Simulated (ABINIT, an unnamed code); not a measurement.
# Li2HN (Imm2): Bethe-Salpeter spectra with ABINIT, part 2 of 3

Aim: the absorption spectrum of Li2HN (Imm2) with electron-hole interaction, and what each part of the kernel does.

ABINIT 10.8.3 and the unnamed code; LDA and many-body steps on it, plane waves. Known limits of the many-body steps: not at the basis limit; coarse k mesh; bindings not settled in the k mesh.

So far. Step 4 (Self-energy, 4×4×4 mesh, 35 bands, screening to 119.7 …): The gap on the mesh goes from 2.66 eV to 4.37 eV, a correction of +1.71 eV. Step 5 (Excitons): The lowest state lies at 3.653 eV, 0.910 eV under the direct gap.

## Step 6: Triplet (no exchange term)

Level of this step: Bethe-Salpeter equation on LDA with a scissors shift, plane waves, norm-conserving pseudopotentials (ABINIT).

Input file run.abi:

```
acell 3*1.0 Angstrom
rprim 
  -1.773195000000 2.707375000000 1.727571000000
  1.773195000000 -2.707375000000 1.727571000000
  1.773195000000 2.707375000000 -1.727571000000
ntypat 3
znucl 3 1 7
natom 4
typat 1 1 2 3
xred 
  0.805913000000 0.522038000000 0.283875000000
  0.238163000000 0.522038000000 0.716125000000
  0.237489000000 0.237489000000 0.000000000000
  0.938435000000 0.938435000000 0.000000000000
pp_dirpath "pseudos"
pseudos "Li.upf, H.upf, N.upf"
ecut 36
ngkpt 4 4 4
nshiftk 1
shiftk 0 0 0
kptopt 1
chksymbreak 0
istwfk *1
occopt 1
irdwfk 1
optdriver 99
bs_calctype 1
mbpt_sciss 1.712 eV
bs_loband 4
nband 8
bs_exchange_term 0
bs_coulomb_term 11
bs_coupling 0
bs_algorithm 1
bs_freq_mesh 0 9 0.05 eV
zcut 0.15 eV
ecuteps 4
ecutwfn 18
inclvkb 2
irdscr 1
indata_prefix "in"
outdata_prefix "out"
tmpdata_prefix "tmp"
```

Started as:

```
$ OMP_NUM_THREADS=1 mpirun -n 4 abinit run.abi > log
```

Numbers of over 12 decimals in the logs are rounded to 6 here.

The program printed:

```text
.Version 10.8.3 of ABINIT. v10.8.2 released Aug 2026.

 Symmetries : space group Im m 2 (# 44); Bravais oI (body-center ortho.)
[... echo of the input left out ...]
== DATASET  1 ==================================================================
-   mpi_nproc: 4, omp_nthreads: 1 (-1 if OMP is not activated)

--- !DatasetInfo
iteration_state: {dtset: 1, }
dimensions: {natom: 4, nkpt: 18, mband: 8, nsppol: 1, nspinor: 1, nspden: 1, mpw: 828, }
cutoff_energies: {ecut:  18.0, pawecutdg:  -1.0, }
electrons: {nelect:   1.20000000E+01, charge:   0.00000000E+00, occopt:   1.00000000E+00, tsmear:   1.00000000E-02, }

 Exciton: Calculation of dielectric properties by solving the Bethe-Salpeter equation
 in frequency domain and reciprocal space on a transitions basis set.
 Based on a program developed by L. Reining, V. Olevano, F. Sottile,
 S. Albrecht, and G. Onida. Incorporated in ABINIT by M. Giantomassi.

.Using double precision arithmetic ; gwpc =  8

[... cell and pseudopotentials left out ...]
--------------------------------------------------------------------------------

 ==== K-mesh for the wavefunctions ====
 Number of points in the irreducible wedge :    18
[... list of points left out ...]
 Together with  4 symmetry operations and time-reversal symmetry
 yields    64 points in the full Brillouin Zone.

 ==== Q-mesh for the screening function ====
 Number of points in the irreducible wedge :    18
[... list of points left out ...]
 Together with  4 symmetry operations and time-reversal symmetry
 yields    64 points in the full Brillouin Zone.

 vcoul_init : cutoff-mode = AUXILIARY_FUNCTION
 q-points for optical limit:   1
     1)      0.000010    0.000020    0.000030
 setmesh: FFT mesh size selected  =    15x   15x   15
[...]
q = (  0.519583  0.519583 -0.519583) [r.l.u.]
 Number of electrons calculated from density =   11.9893; Expected =   12.0000
 average of density, n =  0.053555
 r_s =    1.6458
 omega_plasma =   22.3231 [eV]

. Writing resonant excitonic Hamiltonian on file out_BSR; file size=   0.00 [Gb].
 Direct diagonalization of the resonant excitonic Hamiltonian, Matrix size= 384
. Using LAPACK sequential version.
 Excitonic eigenvalues in eV up to n=   32
   3.60164   3.62862   4.67158   4.84103   4.91901   5.02010   5.03952   5.05067
   5.09037   5.13208   5.15047   5.16569   5.17423   5.27492   5.32594   5.43177
   5.46143   5.46408   5.47819   5.50610   5.57442   5.62790   5.63292   5.66878
   5.77222   5.79190   5.80188   5.83213   5.84148   5.84867   5.85460   5.86070

 First excitonic eigenvalue=    3.60 [eV]
 Last  excitonic eigenvalue=   14.47 [eV]

 GW  direct gap       4.56  0.00 [eV]
 EXC direct gap       3.60  0.00 [eV]
 EXC binding energy   0.96  0.00 [eV]

 Excitonic eigenvalues up to the GW energy gap [eV]
  1 (  3.60  0.00)
  2 (  3.63  0.00)

 Macroscopic dielectric function:
 omega [eV] <KS_RPA_nlf>  <GW_RPA_nlf>  <BSE>
   0.0000   3.1063   0.0000   2.6297   0.0000   3.0574   0.0000
   0.0500   3.1065   0.0011   2.6297   0.0004   3.0576   0.0010
   0.1000   3.1070   0.0022   2.6300   0.0009   3.0580   0.0019
[...]
0.4000   3.1180   0.0089   2.6343   0.0035   3.0677   0.0078
   0.4500   3.1211   0.0100   2.6356   0.0040   3.0704   0.0088

 Writing KS-RPA macroscopic dielectric function without local fields to file: out_RPA_NLF_MDF
 Writing GW-RPA macroscopic dielectric function without local fields to file: out_GW_NLF_MDF
 Writing EXC Macroscopic dielectric function to file: out_EXC_MDF

== END DATASET(S) ==============================================================
================================================================================

 -outvars: echo values of variables after computation  --------
           etotal      0.0000000000E+00
            nband           8
             nkpt          18
          spgroup          44
 [... the other variables as echoed above ...]

 Calculation completed.
```

The lowest triplet lies at 3.602 eV; without spin-orbit coupling triplets are dark, so no spectrum is read.

## Step 7: Beyond Tamm-Dancoff

Edit run.abi of step 6 so:

```diff
@@ -30,5 +30,5 @@
 nband 8
-bs_exchange_term 0
+bs_exchange_term 1
 bs_coulomb_term 11
-bs_coupling 0
+bs_coupling 1
 bs_algorithm 1
```

The program printed:

```text
.Version 10.8.3 of ABINIT. v10.8.2 released Aug 2026.

 Symmetries : space group Im m 2 (# 44); Bravais oI (body-center ortho.)
[... echo of the input left out ...]
== DATASET  1 ==================================================================
-   mpi_nproc: 4, omp_nthreads: 1 (-1 if OMP is not activated)

--- !DatasetInfo
iteration_state: {dtset: 1, }
dimensions: {natom: 4, nkpt: 18, mband: 8, nsppol: 1, nspinor: 1, nspden: 1, mpw: 828, }
cutoff_energies: {ecut:  18.0, pawecutdg:  -1.0, }
electrons: {nelect:   1.20000000E+01, charge:   0.00000000E+00, occopt:   1.00000000E+00, tsmear:   1.00000000E-02, }

 Exciton: Calculation of dielectric properties by solving the Bethe-Salpeter equation
 in frequency domain and reciprocal space on a transitions basis set.
 Based on a program developed by L. Reining, V. Olevano, F. Sottile,
 S. Albrecht, and G. Onida. Incorporated in ABINIT by M. Giantomassi.

.Using double precision arithmetic ; gwpc =  8

[... cell and pseudopotentials left out ...]
--------------------------------------------------------------------------------

 ==== K-mesh for the wavefunctions ====
 Number of points in the irreducible wedge :    18
[... list of points left out ...]
 Together with  4 symmetry operations and time-reversal symmetry
 yields    64 points in the full Brillouin Zone.

 ==== Q-mesh for the screening function ====
 Number of points in the irreducible wedge :    18
[... list of points left out ...]
 Together with  4 symmetry operations and time-reversal symmetry
 yields    64 points in the full Brillouin Zone.

 vcoul_init : cutoff-mode = AUXILIARY_FUNCTION
 q-points for optical limit:   1
     1)      0.000010    0.000020    0.000030
 setmesh: FFT mesh size selected  =    15x   15x   15
[...]
q = (  0.876015  0.000000  0.000000) [r.l.u.]
 q = (  0.000000  0.744314  0.000000) [r.l.u.]
 q = (  0.000000  0.000000  0.892268) [r.l.u.]
 q = ( -0.533305  0.533305  0.533305) [r.l.u.]
 q = (  0.814268 -0.814268  0.814268) [r.l.u.]
 q = (  0.519583  0.519583 -0.519583) [r.l.u.]
 Number of electrons calculated from density =   11.9893; Expected =   12.0000
 average of density, n =  0.053555
 r_s =    1.6458
 omega_plasma =   22.3231 [eV]

. Writing resonant excitonic Hamiltonian on file out_BSR; file size=   0.00 [Gb].
. Writing coupling excitonic Hamiltonian on file out_BSC; file size=   0.00 [Gb].
. Direct diagonalization of the full excitonic Hamiltonian, Matrix size= 768
. Using LAPACK sequential version to solve FHv = ev with H positive definite.
 First excitonic eigenvalue:    3.65 [eV].
 Last  excitonic eigenvalue:   14.48 [eV].

 GW  direct gap       4.56  0.00 [eV]
 EXC direct gap       3.65  0.00 [eV]
 EXC binding energy   0.91  0.00 [eV]

 Excitonic eigenvalues up to the GW energy gap [eV]
385 (  3.65  0.00)
386 (  3.68  0.00)

 Macroscopic dielectric function:
 omega [eV] <KS_RPA_nlf>  <GW_RPA_nlf>  <BSE>
   0.0000   3.1063   0.0000   2.6297   0.0000   2.8991  -0.0000
   0.0500   3.1065   0.0011   2.6297   0.0004   2.8993   0.0008
   0.1000   3.1070   0.0022   2.6300   0.0009   2.8997   0.0016
[...]
0.4000   3.1180   0.0089   2.6343   0.0035   2.9078   0.0066
   0.4500   3.1211   0.0100   2.6356   0.0040   2.9102   0.0074

 Writing KS-RPA macroscopic dielectric function without local fields to file: out_RPA_NLF_MDF
 Writing GW-RPA macroscopic dielectric function without local fields to file: out_GW_NLF_MDF
 Writing EXC Macroscopic dielectric function to file: out_EXC_MDF

== END DATASET(S) ==============================================================
================================================================================

 -outvars: echo values of variables after computation  --------
           etotal      0.0000000000E+00
            nband           8
             nkpt          18
          spgroup          44
 [... the other variables as echoed above ...]

 Calculation completed.
```

Numbers from this step:

| Property | Result |
| --- | --- |
| direct gap of the transition levels | 4.563 eV |
| transitions in the window | 384 |
| lowest state | 3.65 eV |
| binding of the lowest state below the direct gap | 0.9133 eV |
| Coulomb term of one mesh cell | 0.9086 eV |

The binding is 1.0 times the screened Coulomb term of one mesh cell (0.91 eV), so it is not shown settled.

The lowest state lies at 3.650 eV, 0.913 eV under the direct gap.

The ε₂ has structure finer than the step of the table below, so its rows give means over 0.5 eV, whole bins alone (the curve runs from 0 to 9 eV). Peaks (eV: height): BSE 3.65: 2.51, 5.00: 5.06, 6.50: 5.91, 7.00: 3.59, 8.10: 4.40, 8.70: 3.00; no electron-hole interaction 4.60: 1.40, 6.00: 3.99, 7.45: 5.90, 8.95: 5.54; Kohn-Sham, no shift 2.85: 1.38, 4.30: 3.96, 5.75: 5.90, 7.25: 5.49, 7.90: 4.17, 8.80: 2.89.

Mean over the three Cartesian directions of q; broadening 0.15 eV; transition window only. Limits: finite bands, cutoff and mesh; coarse k mesh; exciton not shown settled in the k mesh. ε₂ against photon energy; means over each step:

| photon energy (eV) | BSE | no electron-hole interaction | Kohn-Sham, no shift |
| --- | --- | --- | --- |
| 0.5 | 0.00869 | 0.00456 | 0.0117 |
| 1.0 | 0.0186 | 0.00945 | 0.0256 |
| 1.5 | 0.0313 | 0.0151 | 0.0462 |
| 2.0 | 0.0507 | 0.0221 | 0.0894 |
| 2.5 | 0.0879 | 0.0317 | 0.340 |
| 3.0 | 0.205 | 0.0463 | 0.864 |
| 3.5 | 1.37 | 0.0742 | 0.413 |
| 4.0 | 0.861 | 0.168 | 1.87 |
| 4.5 | 1.27 | 0.888 | 3.08 |
| 5.0 | 4.03 | 0.417 | 2.96 |
| 5.5 | 2.57 | 0.889 | 4.28 |
| 6.0 | 2.75 | 3.08 | 3.46 |
| 6.5 | 4.77 | 2.99 | 2.59 |
| 7.0 | 3.09 | 3.41 | 4.43 |
| 7.5 | 2.76 | 4.32 | 3.11 |
| 8.0 | 3.59 | 2.62 | 3.18 |
| 8.5 | 2.45 | 3.54 | 2.37 |

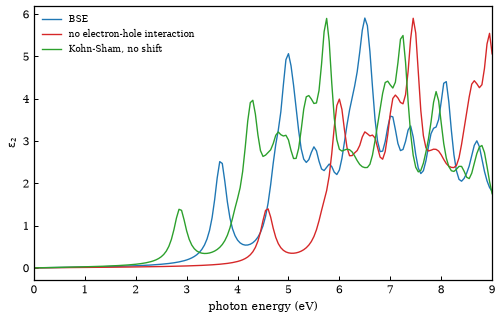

ε₂, plotted against photon energy.

## Step 8: Dielectric constant by perturbation theory

This step: unnamed code; DFT, LDA, linear response to an electric field, plane waves, PAW.

The response to a uniform field gives ε∞, a yardstick for the screening that GW builds on its mesh.

Input file input.yaml:

```yaml
crystal:
  lattice:
    - [-1.773195, 2.707375, 1.727571]
    - [1.773195, -2.707375, 1.727571]
    - [1.773195, 2.707375, -1.727571]
  atoms:
    - { symbol: Li, position: [0.805913, 0.522038, 0.283875] }
    - { symbol: Li, position: [0.238163, 0.522038, 0.716125] }
    - { symbol: H, position: [0.237489, 0.237489, 0.0] }
    - { symbol: "N", position: [0.938435, 0.938435, 0.0] }
kpoints:
  mp_grid: { grid: [8, 8, 8] }
hamiltonian:
  xc: lda
scf:
  occupations: { method: fixed }
dielectric: {}
```

Started as:

```
$ dft run input.yaml --threads 4 --pin off --max-ram 7372MiB --backend cpu --events-out ev --progress --plain --runs-dir out
```

The program printed:

```text
Engine: dft, aarch64-unknown-linux-gnu
Pseudopotentials: kind: paw
Pseudopotential: Li, paw, valence charge 3, recommended cutoff 420 eV (normal), Li.paw
Pseudopotential: H, paw, valence charge 1, recommended cutoff 420 eV (normal), H.paw
Pseudopotential: N, paw, valence charge 5, recommended cutoff 420 eV (normal), N.paw
Functional definition: SPW92
  exchange = slater_x
  correlation = pw_c
[...]
-0.00000    0.91511   -0.05820
[...]
site 2:
[...]
0.00000    0.00000   -0.26073
    site 3:
        -1.85847    0.00000   -0.00000
         0.00000   -2.05901    0.00000
        -0.00000    0.00000   -1.59477
  Z* charge neutrality: 8.815e-4 e pre-enforcement
  solved inside a basis spanned on kpoints, on 8×8×8 k-points, its susceptibility summed on 10×12×10: ε∞ is read to err by 1.0e-2, Z* by 8.8e-3 e (field_mesh: kpoints solves on kpoints); Z* is corrected for what the basis lacks
[key lines of the parts left out:]
SCF converged after 7 iterations
Free energy (F): -794.847221 eV
Fermi energy:    2.566991 eV
```

Wall time 18 s (4 threads); peak memory 0.58 GiB.

The field response gives a mean ε∞ of 3.67, which the model screening below takes as its input.

## Step 9: Model screening

This step: ABINIT 10.8.3; Bethe-Salpeter equation on LDA with a scissors shift, plane waves, norm-conserving pseudopotentials.

Edit run.abi of step 7 so:

```diff
@@ -29,8 +29,8 @@
 bs_loband 4
-nband 8
+nband 9
 bs_exchange_term 1
-bs_coulomb_term 11
-bs_coupling 1
-bs_algorithm 1
-bs_freq_mesh 0 9 0.05 eV
+bs_coulomb_term 21
+bs_coupling 0
+bs_algorithm 2
+bs_freq_mesh 0 11 0.1 eV
 zcut 0.15 eV
@@ -39,3 +39,6 @@
 inclvkb 2
-irdscr 1
+mdf_epsinf 3.66
+irdden 1
+bs_haydock_niter 300
+bs_haydock_tol -0.02 0
 indata_prefix "in"
```

Started as:

```
$ OMP_NUM_THREADS=1 mpirun -n 4 abinit run.abi > log
```

The program printed:

```text
.Version 10.8.3 of ABINIT. v10.8.2 released Aug 2026.

 Symmetries : space group Im m 2 (# 44); Bravais oI (body-center ortho.)
[... echo of the input left out ...]
== DATASET  1 ==================================================================
-   mpi_nproc: 4, omp_nthreads: 1 (-1 if OMP is not activated)

--- !DatasetInfo
iteration_state: {dtset: 1, }
dimensions: {natom: 4, nkpt: 18, mband: 9, nsppol: 1, nspinor: 1, nspden: 1, mpw: 828, }
cutoff_energies: {ecut:  18.0, pawecutdg:  -1.0, }
[...]
0.1000   3.4439   0.0023   2.9157   0.0009   3.2529   0.0017
   0.2000   3.4462   0.0046   2.9166   0.0019   3.2547   0.0034
[...]
0.8000   3.4934   0.0196   2.9358   0.0078   3.2898   0.0144
   0.9000   3.5074   0.0225   2.9413   0.0088   3.3000   0.0164

== END DATASET(S) ==============================================================
================================================================================

 -outvars: echo values of variables after computation  --------
           etotal      0.0000000000E+00
            nband           9
             nkpt          18
          spgroup          44
 [... the other variables as echoed above ...]

 Calculation completed.
```

This step gave:

```yaml
direct_gap_of_the_transition_levels: 4.563 eV
transitions_in_the_window: 576
coulomb_term_of_one_mesh_cell: 0.8700 eV
```

## Step 10: Empty states on the mesh, 6×6×6 mesh, 22 bands

This step: DFT, LDA, plane waves, norm-conserving pseudopotentials.

Input file run.abi:

```
acell 3*1.0 Angstrom
rprim 
  -1.773195000000 2.707375000000 1.727571000000
  1.773195000000 -2.707375000000 1.727571000000
  1.773195000000 2.707375000000 -1.727571000000
ntypat 3
znucl 3 1 7
natom 4
typat 1 1 2 3
xred 
  0.805913000000 0.522038000000 0.283875000000
  0.238163000000 0.522038000000 0.716125000000
  0.237489000000 0.237489000000 0.000000000000
  0.938435000000 0.938435000000 0.000000000000
pp_dirpath "pseudos"
pseudos "Li.upf, H.upf, N.upf"
ecut 36
ngkpt 6 6 6
nshiftk 1
shiftk 0.11 0.21 0.31
kptopt 3
chksymbreak 0
iscf -2
irdden 1
istwfk *1
nband 22
nbdbuf 4
tolwfr 1e-09
nstep 60
prtvol 0
indata_prefix "in"
outdata_prefix "out"
tmpdata_prefix "tmp"
```

The program printed:

```text
.Version 10.8.3 of ABINIT. v10.8.2 released Aug 2026.

 Symmetries : space group Im m 2 (# 44); Bravais oI (body-center ortho.)
[... echo of the input left out ...]
== DATASET  1 ==================================================================
-   mpi_nproc: 4, omp_nthreads: 1 (-1 if OMP is not activated)

--- !DatasetInfo
iteration_state: {dtset: 1, }
dimensions: {natom: 4, nkpt: 216, mband: 22, nsppol: 1, nspinor: 1, nspden: 1, mpw: 2330, }
cutoff_energies: {ecut:  36.0, pawecutdg:  -1.0, }
[...]
-1.55216   -1.54611   -0.46752   -0.06652    0.03245    0.03917    0.15650    0.30508
   0.34124    0.36388    0.49091    0.53516    0.56580    0.61986    0.68854    0.77521
   0.80267    0.87319    0.92465    0.98465    1.15769    1.26012
 prteigrs : prtvol=0 or 1, do not print more k-points.

== END DATASET(S) ==============================================================
================================================================================

 -outvars: echo values of variables after computation  --------
            nband          22
             nkpt         216
          spgroup          44
 [... the other variables as echoed above ...]

 Calculation completed.
```

This step gave:

| Item | Value |
| --- | --- |
| gap | 3.042 eV |
| k of the valence top | 0.0183, 0.035, -0.115 |
| k of the conduction bottom | -0.4817, -0.465, 0.385 |
| least direct gap | 3.193 eV |
| k points computed | 216 |
| lowest point of the top converged band, above the valence top | 21.88 eV |

On this mesh the gap is 3.042 eV.

## Step 11: Denser, shifted k mesh (6×6×6)

This step: Bethe-Salpeter equation on LDA with a scissors shift, plane waves, norm-conserving pseudopotentials.

Edit run.abi of step 10 so:

```diff
@@ -22,10 +22,23 @@
 chksymbreak 0
-iscf -2
+istwfk *1
+occopt 1
+irdwfk 1
+optdriver 99
+bs_calctype 1
+mbpt_sciss 1.712 eV
+bs_loband 4
+nband 9
+bs_exchange_term 1
+bs_coulomb_term 21
+bs_coupling 0
+bs_algorithm 2
+bs_freq_mesh 0 11 0.1 eV
+zcut 0.15 eV
+ecuteps 3
+ecutwfn 18
+inclvkb 2
+mdf_epsinf 3.66
 irdden 1
-istwfk *1
-nband 22
-nbdbuf 4
-tolwfr 1e-09
-nstep 60
-prtvol 0
+bs_haydock_niter 300
+bs_haydock_tol -0.02 0
 indata_prefix "in"
```

The program printed:

```text
.Version 10.8.3 of ABINIT. v10.8.2 released Aug 2026.

 Symmetries : space group Im m 2 (# 44); Bravais oI (body-center ortho.)
[... echo of the input left out ...]
== DATASET  1 ==================================================================
-   mpi_nproc: 4, omp_nthreads: 1 (-1 if OMP is not activated)

--- !DatasetInfo
iteration_state: {dtset: 1, }
dimensions: {natom: 4, nkpt: 216, mband: 9, nsppol: 1, nspinor: 1, nspden: 1, mpw: 833, }
cutoff_energies: {ecut:  18.0, pawecutdg:  -1.0, }
[...]
0.1000   3.2890   0.0019   2.8118   0.0008   3.2621   0.0018
   0.2000   3.2908   0.0038   2.8127   0.0017   3.2639   0.0035
[...]
0.8000   3.3292   0.0158   2.8294   0.0068   3.2996   0.0147
   0.9000   3.3405   0.0180   2.8342   0.0077   3.3101   0.0167

== END DATASET(S) ==============================================================
================================================================================

 -outvars: echo values of variables after computation  --------
           etotal      0.0000000000E+00
            nband           9
             nkpt         216
          spgroup          44
 [... the other variables as echoed above ...]

 Calculation completed.
```

This step gave:

| Property | Result |
| --- | --- |
| direct gap of the transition levels | 4.905 eV |
| transitions in the window | 1944 |
| Coulomb term of one mesh cell | 0.5800 eV |

The ε₂ has structure finer than the step of the table below, so its rows give means over 0.5 eV, whole bins alone (the curve runs from 0 to 10.9 eV). Peaks (eV: height): BSE 4.20: 3.91, 5.40: 5.29, 6.90: 5.70, 8.30: 4.55, 9.00: 3.85; no electron-hole interaction 7.50: 3.69, 9.70: 4.78; Kohn-Sham, no shift 5.80: 3.69, 8.00: 4.79, 8.60: 4.61.

Mean over the three Cartesian directions of q; broadening 0.15 eV; transition window only. Limits: finite bands, cutoff and mesh; exciton not shown settled in the k mesh. The ε₂ by photon energy; means over each step:

| photon energy (eV) | BSE | no electron-hole interaction | Kohn-Sham, no shift |
| --- | --- | --- | --- |
| 0.5 | 0.00928 | 0.00431 | 0.00996 |
| 1.0 | 0.0196 | 0.00887 | 0.0213 |
| 1.5 | 0.0325 | 0.0140 | 0.0359 |
| 2.0 | 0.0503 | 0.0202 | 0.0586 |
| 2.5 | 0.0791 | 0.0280 | 0.107 |
| 3.0 | 0.136 | 0.0389 | 0.372 |
| 3.5 | 0.316 | 0.0557 | 0.834 |
| 4.0 | 1.94 | 0.0874 | 1.15 |
| 4.5 | 2.40 | 0.199 | 2.98 |
| 5.0 | 3.20 | 0.711 | 3.42 |
| 5.5 | 4.48 | 0.887 | 3.34 |
| 6.0 | 2.93 | 2.21 | 3.33 |
| 6.5 | 3.15 | 3.39 | 2.75 |
| 7.0 | 4.68 | 3.30 | 2.83 |
| 7.5 | 3.26 | 3.49 | 4.00 |
| 8.0 | 3.33 | 2.89 | 4.49 |
| 8.5 | 3.80 | 2.76 | 4.32 |
| 9.0 | 3.50 | 3.52 | 3.93 |
| 9.5 | 2.91 | 4.30 | 3.05 |
| 10.0 | 1.80 | 4.37 | 2.03 |
| 10.5 | 1.43 | 4.22 | 1.55 |

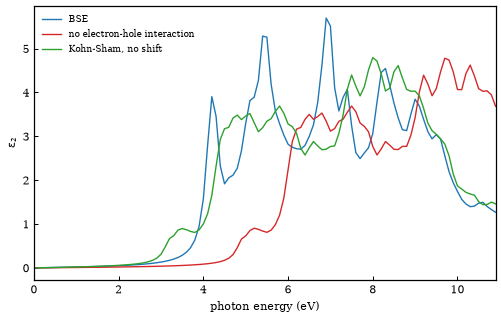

ε₂, plotted against photon energy.

[end of part 2 of 3]

[Paths, hosts, dates, memory and timing lines, banners, echoed tables and standing remarks are left out of the program output.]

[Logs are printed without paths, hosts, clocks, repeated set-up lines and the standing remarks that a program may print on its own settings, such as how far it seeks lower states.]

[Runs of the session that timed out or met a known fault of the program may be left out.]

[Hosts, paths, dates, database ids (printed as entryN), source tags and the programs' standing remarks are cut or masked in the printed files.]

[G0W0 gaps are taken among the corrected bands and points alone; a level outside them can change the order at an edge.]

[Where the unnamed code stands beside ABINIT at settings called matched, ABINIT's density can come from a denser mesh and the files from another edition; pairs whose starting gaps differed by over 0.03 eV were left out, so agreement reads better than it is.]
